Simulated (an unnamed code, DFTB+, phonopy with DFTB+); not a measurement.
**InRh (Pm-3m): cheap methods against DFT phonons**

Wanted: phonons of InRh (Pm-3m) from tight binding beside DFT, with their cost.

Method: DFT LDA, scalar-relativistic, plane waves, PAW (first level), in the unnamed code.

### 1. The starting structure

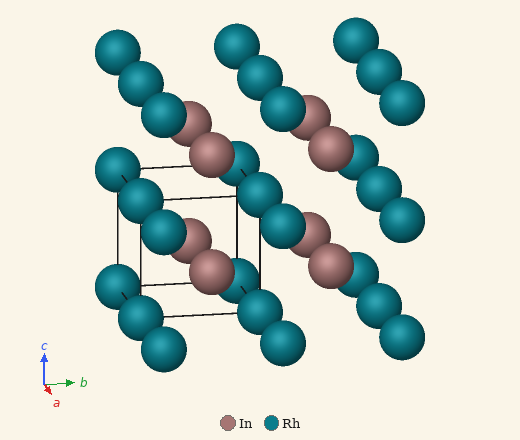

Start, viewed slightly off an axis; indium brown, rhodium blue. 2×2×2 cells are drawn. Some periodic images of atoms are drawn too.

### 2. A probe with smearing

A cheap run with smearing and empty bands tells whether the crystal has a gap, which sets the smearing width and the k meshes later on.

Input file input.yaml:

```yaml
crystal:
  lattice:
    - [3.196, 0.0, 0.0]
    - [0.0, 3.196, 0.0]
    - [0.0, 0.0, 3.196]
  atoms:
    - { symbol: In, position: [0.5, 0.5, 0.5] }
    - { symbol: Rh, position: [0.0, 0.0, 0.0] }
kpoints:
  mp_grid: { grid: [6, 6, 6] }
hamiltonian:
  xc: lda
scf:
  occupations: { method: gaussian, width: 0.1 }
output:
  forces: true
  stress: true
  eigenvalues: true
```

Command:

```sh
> dft run input.yaml --threads 2 --pin off --max-ram 5120MiB --backend cpu --events-out ev --progress --plain --runs-dir out
```

Numbers of over 12 decimals in the logs are rounded to 6 here.

The log of the run:

```text
Engine: dft, x86_64-unknown-linux-gnu
Pseudopotentials: kind: paw
Pseudopotential: In, paw, valence charge 13, recommended cutoff 420 eV (normal), In.paw
Pseudopotential: Rh, paw, valence charge 17, recommended cutoff 420 eV (normal), Rh.paw
Functional definition: SPW92
  exchange = slater_x
  correlation = pw_c
Crystal: 2 atoms, lattice volume = 32.645 Å³
Basis set: ecut = 420 eV, 619 PW (Γ)
Bands: 19, of which v1, the nominal top of the filled ones, is band 15 counted from 1 (14 counted from 0)
Symmetry: 48 space group operations
Space group: Pm-3m (ITA 221), of the structure as read, at distance tolerance 3.2e-5 Å
k-points: 20 of 216
Non-local potential: In, projectors of the file, l = 0: 2, l = 1: 2, l = 2: 2, l = 3: 2
Non-local potential: Rh, projectors of the file, l = 0: 3, l = 1: 2, l = 2: 2, l = 3: 1
PAW form: soft (Blöchl's): semilocal exchange-correlation on the pseudo side does not see the compensation charge
[...]
E_ewald      = -3725.926164
  E_core_change = 0.907019  (= ΣΔE_core)
  E_smearing   = -0.006670  (= −TS)
  E_closure    = 0.000000  (closes the sum)
  Σ components = -11736.674948   (vs F -11736.674948, Δ=0.00e0)
--- Forces (eV/Å), atoms counted from 1 ---
  atom   1  In     0.00000000    -0.00000000     0.00000000
  atom   2  Rh    -0.00000000     0.00000000    -0.00000000
  max |Σ_I F_I| component: 1.17e-29 eV/Å
--- Stress (GPa, compression-positive) ---
       -5.887370      -0.000000       0.000000
       -0.000000      -5.887370      -0.000000
        0.000000       0.000000      -5.887370
  P = ⅓ Tr σ = -5.8874 GPa (-58.874 kbar)
--- Band table (eV; the first three rows and the last of 20) ---
  k-point 0: bands = [... 11 lower, 14.4475, 16.6143, 16.6143, 16.6143, 22.3661, 22.3661, 22.3661, 28.6218]
  k-point 1: bands = [... 11 lower, 14.4660, 16.1679, 16.1679, 16.5845, 20.2655, 23.3949, 23.3949, 29.0186]
  k-point 2: bands = [... 11 lower, 14.4337, 15.4851, 15.4851, 16.5249, 18.1664, 25.8169, 25.8169, 28.4517]
  k-point 19: bands = [... 11 lower, 13.0504, 17.3605, 17.3605, 17.9401, 22.1734, 22.1734, 22.1734, 23.5258]
[key lines of the parts left out:]
SCF converged after 6 iterations
Free energy (F): -11736.674948 eV
Fermi energy:    17.776994 eV
```

Run time: 0.25 s. Hardware: 2 threads of AMD EPYC 9R45, shared host; peak memory 0.35 GiB.

Numbers from this step:

| Property | Result |
| --- | --- |
| pressure | -5.887 GPa |
| volume per atom | 16.32 Å³ |
| gap on the k-mesh | 0 eV |

No gap opens on this mesh, so smearing is kept; the start stands at -5.9 GPa.

### 3. Relaxation

Harmonic phonons need atoms free of forces, and the cell at zero pressure is wanted, so the reference level first brings cell and atoms to rest.

input.yaml, the sections that differ from step 2:

```yaml
kpoints:
  mp_grid: { grid: [12, 12, 12] }
output:
  forces: true
  stress: true
  eigenvalues: true
  write_density: true
  write_potential: true
  elf: true
  volumetric_format: npy
relax:
  adjacent_minimum: "off"
  f_tol: 0.005
  max_steps: 80
  cell: { stress_tol: 0.05 }
# crystal, hamiltonian, scf: as in step 2
```

The log of the run:

```text
[...]
Crystal: 2 atoms, lattice volume = 32.645 Å³
Basis set: ecut = 420 eV, 619 PW (Γ)
Bands: 19, of which v1, the nominal top of the filled ones, is band 15 counted from 1 (14 counted from 0)
Symmetry: 48 space group operations
[...]
k-points: 84 of 1728
[...]
SCF iter   1: F=—  HF=-11736.693516 eV  |F-HF|=—  |Δ(HF+E_count)|=         —  Δρ=1.39e-2  dr2=6.50e-2  ethr=1.77e-3  ⟨swp⟩=5.6  Hψ=6900  notcnv=0
[...]
SCF iter   6: F=-11736.678529 eV  HF=-11736.678529 eV  |F-HF|=2.50e-9  |Δ(HF+E_count)|=   7.54e-9  Δρ=7.68e-6  dr2=7.86e-9  ethr=3.33e-10  ⟨swp⟩=10.0  Hψ=11239  notcnv=0
SCF 1 converged in 6 iterations: F = -11736.678529 eV  dr2 = 7.86e-9
[...]
relax step   1: F+E_penalty+E_count = -11736.67852865 eV  Δ(F+E_penalty+E_count) = +0.000e0 eV  max|allowed force component| = 2.636e-29 eV/Å  Δτ_max = 0.0000 Å  P = -5.837 GPa  Ω = 32.645 Å³  (6 SCF iters, dr2 threshold 1.00e-7 eV, accepted)
[...]
relax step   2: F+E_penalty+E_count = -11736.65006983 eV  Δ(F+E_penalty+E_count) = +2.846e-2 eV  max|allowed force component| = 1.735e-29 eV/Å  Δτ_max = 0.0000 Å  P = +10.849 GPa  Ω = 30.020 Å³  energy of the carried Pulay correction = +1.161e-3 eV  (6 SCF iters, dr2 threshold 2.00e-7 eV, rejected (line search))
[...]
relax step   4: F+E_penalty+E_count = -11736.69925845 eV  Δ(F+E_penalty+E_count) = -2.589e-4 eV  max|allowed force component| = 5.029e-30 eV/Å  Δτ_max = 0.0000 Å  P = +0.045 GPa  Ω = 31.563 Å³  energy of the carried Pulay correction = +4.673e-4 eV  (6 SCF iters, dr2 threshold 2.00e-7 eV, accepted)
[...]
relax step   5: F+E_penalty+E_count = -11736.69878273 eV  Δ(F+E_penalty+E_count) = +4.757e-4 eV  max|allowed force component| = 4.832e-30 eV/Å  Δτ_max = 0.0000 Å  P = +0.049 GPa  Ω = 31.563 Å³  stress off target by 4.88e-2 GPa  SCF on the basis re-selected at this cell (its energy is not comparable with the rows above)  (9 SCF iters)
basis re-selected at this cell: Δ(F+E_penalty+E_count) = +4.757e-4 eV, ΔP = +0.003 GPa vs the last step (what re-selecting the basis moved, of the pressure what is left beyond the Pulay correction that the steps carried, after the strain that the cell walked since its last selection, with what the two solves' SCF thresholds leave and, on support functions, any second-order correction that the steps lacked; it is no m [...]
SCF converged after 9 iterations
Free energy (F): -11736.698783 eV
[...]
Internal energy: -11736.691738 eV  (E = F + TS)
E sigma→0 (E₀):  -11736.695260 eV
Entropy (-TS):   -0.007045 eV (-3.522 meV/atom)
Fermi energy:    18.649074 eV
[...]
--- Stress (GPa, compression-positive) ---
        0.048849      -0.000000       0.000000
        0.000000       0.048849       0.000000
        0.000000       0.000000       0.048849
  P = ⅓ Tr σ = 0.0488 GPa (0.488 kbar)
--- Band table (eV; the first three rows and the last of 84) ---
  k-point 0: bands = [... 11 lower, 15.0865, 17.3645, 17.3645, 17.3645, 23.2287, 23.2287, 23.2287, 29.9161]
  k-point 1: bands = [... 11 lower, 15.1050, 17.2252, 17.2252, 17.3553, 22.5343, 23.5181, 23.5181, 30.1802]
  k-point 2: bands = [... 11 lower, 15.1099, 16.8878, 16.8878, 17.3300, 21.1217, 24.3057, 24.3057, 30.1989]
  k-point 83: bands = [... 11 lower, 13.6176, 18.1510, 18.1510, 18.8735, 23.0489, 23.0489, 23.0489, 24.5036]
--- Relaxed structure (4 steps of the walk, 3 accepted, 1 SCFs on fresh bases) ---
  F+E_penalty+E_count = -11736.69878273 eV   max|allowed force component| = 4.832e-30 eV/Å   (the final SCF, on the basis selected at the relaxed cell)
  cell:  # Å, volume = 31.5627 Å³
    - [3.160274, 0, 0]
    - [0, 3.160274, 0.0]
    - [0, 0.0, 3.160274]
  atoms:
    - { symbol: In, position: [0.5, 0.5, 0.5] }
    - { symbol: Rh, position: [0, 0, 0] }
```

The job ended after 2.6 s (2 threads; peak memory 0.43 GiB; 4.9 s of CPU time).

Relaxation path:

| step | energy less that of the first step (eV) | largest force component (eV/Å) | pressure (GPa) | volume (Å³) |
| --- | --- | --- | --- | --- |
| 1 | 0.0000 | 0.0000 | -5.84 | 32.65 |
| 2 | 0.0285 | 0.0000 | 10.85 | 30.02 |
| 3 | -0.0205 | 0.0000 | -0.63 | 31.68 |
| 4 | -0.0207 | 0.0000 | 0.05 | 31.56 |
| 5* | -0.0203 | 0.0000 | 0.05 | 31.56 |

Relaxation steps marked * repeat the geometry before them on a plane-wave basis chosen anew for their cell, so energy and pressure can jump there. Relaxation step 2 was tried and not accepted.

Forces are held to the 48 operations that the run works with; a distortion that breaks them can't arise in this run.

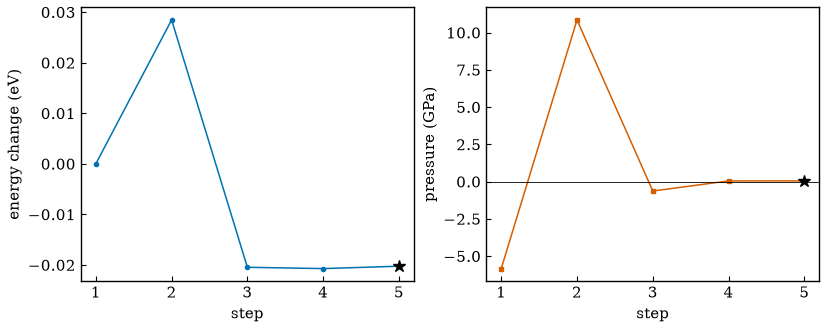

Energy and pressure along the relaxation. Stars mark steps on a basis chosen anew.

| conventional cell, symmetrised | before | after | change |
| --- | --- | --- | --- |
| a (Å) | 3.196 | 3.160 | -1.1 % |
| b (Å) | 3.196 | 3.160 | -1.1 % |
| c (Å) | 3.196 | 3.160 | -1.1 % |
| volume (Å³/atom) | 16.32 | 15.78 | -3.3 % |

Final coordinates:

```
In Rh
1.0
     3.16027    0.00000    0.00000
     0.00000    3.16027    0.00000
     0.00000    0.00000    3.16027
In Rh
1 1
Direct
  0.50000 0.50000 0.50000
  0.00000 0.00000 0.00000
```

Numbers from this step:

| Property | Result |
| --- | --- |
| pressure | 0.04885 GPa |
| volume per atom | 15.78 Å³ |

### 4. Tight relaxation

Linear response wants forces and stress near zero, so the relaxation is tightened. Mesh or smearing change with it, which can move the cell a little.

Input file input.yaml:

```yaml
crystal:
  lattice:
    - [3.1602742517, 0.0, 0.0]
    - [0.0, 3.1602742517, 0.0]
    - [0.0, 0.0, 3.1602742517]
  atoms:
    - { symbol: In, position: [0.5, 0.5, 0.5] }
    - { symbol: Rh, position: [0.0, 0.0, 0.0] }
kpoints:
  mp_grid: { grid: [12, 12, 12] }
hamiltonian:
  xc: lda
scf:
  occupations: { method: methfessel_paxton, width: 0.15 }
output:
  forces: true
  stress: true
  eigenvalues: true
relax:
  adjacent_minimum: "off"
  f_tol: 0.001
  max_steps: 60
  cell: { stress_tol: 0.01 }
```

The log of the run:

```text
[...]
Crystal: 2 atoms, lattice volume = 31.563 Å³
Basis set: ecut = 420 eV, 619 PW (Γ)
Bands: 19, of which v1, the nominal top of the filled ones, is band 15 counted from 1 (14 counted from 0)
Symmetry: 48 space group operations
[...]
k-points: 84 of 1728
[...]
SCF iter   1: F=—  HF=-11736.710555 eV  |F-HF|=—  |Δ(HF+E_count)|=         —  Δρ=1.41e-2  dr2=6.30e-2  ethr=1.77e-3  ⟨swp⟩=5.2  Hψ=6761  notcnv=0
[...]
SCF iter   6: F=-11736.695625 eV  HF=-11736.695625 eV  |F-HF|=3.96e-9  |Δ(HF+E_count)|=   1.22e-8  S|Δr|=    0.00e0  Δρ=8.21e-6  dr2=9.44e-9  ethr=3.33e-10  ⟨swp⟩=6.9  Hψ=7425  notcnv=0
SCF 1 converged in 6 iterations: F = -11736.695625 eV  dr2 = 9.44e-9
[...]
relax step   1: F+E_penalty+E_count = -11736.69562468 eV  Δ(F+E_penalty+E_count) = +0.000e0 eV  max|allowed force component| = 7.389e-29 eV/Å  Δτ_max = 0.0000 Å  P = +0.029 GPa  Ω = 31.563 Å³  (6 SCF iters, dr2 threshold 1.00e-7 eV, accepted)
[...]
relax step   2: F+E_penalty+E_count = -11736.69561925 eV  Δ(F+E_penalty+E_count) = +5.435e-6 eV  max|allowed force component| = 3.602e-29 eV/Å  Δτ_max = 0.0000 Å  P = -0.038 GPa  Ω = 31.574 Å³  energy of the carried Pulay correction = -5.132e-6 eV  (3 SCF iters, dr2 threshold 2.04e-9 eV, rejected (line search))
[...]
relax step   4: F+E_penalty+E_count = -11736.69562488 eV  Δ(F+E_penalty+E_count) = -1.985e-6 eV  max|allowed force component| = 8.546e-30 eV/Å  Δτ_max = 0.0000 Å  P = +0.000 GPa  Ω = 31.567 Å³  stress off target by 5.66e-5 GPa  SCF on the basis re-selected at this cell (its energy is not comparable with the rows above)  (4 SCF iters)
basis re-selected at this cell: Δ(F+E_penalty+E_count) = -1.985e-6 eV, ΔP = +0.000 GPa vs the last step (what re-selecting the basis moved, of the pressure what is left beyond the Pulay correction that the steps carried, after the strain that the cell walked since its last selection, with what the two solves' SCF thresholds leave and, on support functions, any second-order correction that the steps lacked; it is no m [...]
SCF converged after 4 iterations
Stability not checked: this state was not tested for a lower state beside it, because cold or Methfessel-Paxton smearing, or corrected tetrahedra, fill the levels in a way that the test cannot read (fill_not_monotonic; see scf.lower_state_search)
Free energy (F): -11736.695625 eV
[...]
Internal energy: -11736.694095 eV  (E = F + TS)
E sigma→0 (E₀):  -11736.695243 eV
Entropy (-TS):   -0.001529 eV (-0.765 meV/atom)
Fermi energy:    18.651363 eV
Step filling:    the computed levels leave a gap of 0.0120 eV = 0.1 smearing widths at the electron count; against every level under it full and every level over it empty, smearing changes F+E_penalty+E_count by -0.743 meV and its σ→0 estimate by -0.360 meV
[...]
--- Stress (GPa, compression-positive) ---
        0.000057      -0.000000       0.000000
       -0.000000       0.000057       0.000000
        0.000000       0.000000       0.000057
  P = ⅓ Tr σ = 0.0001 GPa (0.001 kbar)
--- Band table (eV; the first three rows and the last of 84) ---
  k-point 0: bands = [... 11 lower, 15.0837, 17.3612, 17.3612, 17.3612, 23.2247, 23.2247, 23.2247, 29.9101]
  k-point 1: bands = [... 11 lower, 15.1021, 17.2219, 17.2219, 17.3520, 22.5304, 23.5141, 23.5141, 30.1745]
  k-point 2: bands = [... 11 lower, 15.1070, 16.8846, 16.8846, 17.3267, 21.1178, 24.3015, 24.3015, 30.1935]
  k-point 83: bands = [... 11 lower, 13.6151, 18.1474, 18.1474, 18.8691, 23.0449, 23.0449, 23.0449, 24.4991]
--- Relaxed structure (3 steps of the walk, 2 accepted, 1 SCFs on fresh bases) ---
[...]
cell:  # Å, volume = 31.5675 Å³
    - [3.160433, 0.0, 0.0]
    - [0.0, 3.160433, 0.0]
    - [0.0, 0.0, 3.160433]
  atoms:
    - { symbol: In, position: [0.5, 0.5, 0.5] }
    - { symbol: Rh, position: [0, 0, 0] }
```

Wall time 1.8 s (2 threads); peak memory 0.43 GiB.

Little changed from the start: no atom moved by 0.005 Å and no cell edge by 0.1 %.

Worked out from the results:

```
pressure : 5.66e-5 GPa
```

The pressure is down to 5.7e-5 GPa, small enough for phonons.

(Continued in part 2 of 3.)

[Host names and launcher messages were left out of these logs when they were recorded.]

[Logs are printed without paths, hosts, clocks, repeated set-up lines and the standing remarks that a program may print on its own settings, such as how far it seeks lower states.]

[Hosts, paths, dates, database ids (printed as entryN), source tags and the programs' standing remarks are cut or masked in the printed files.]
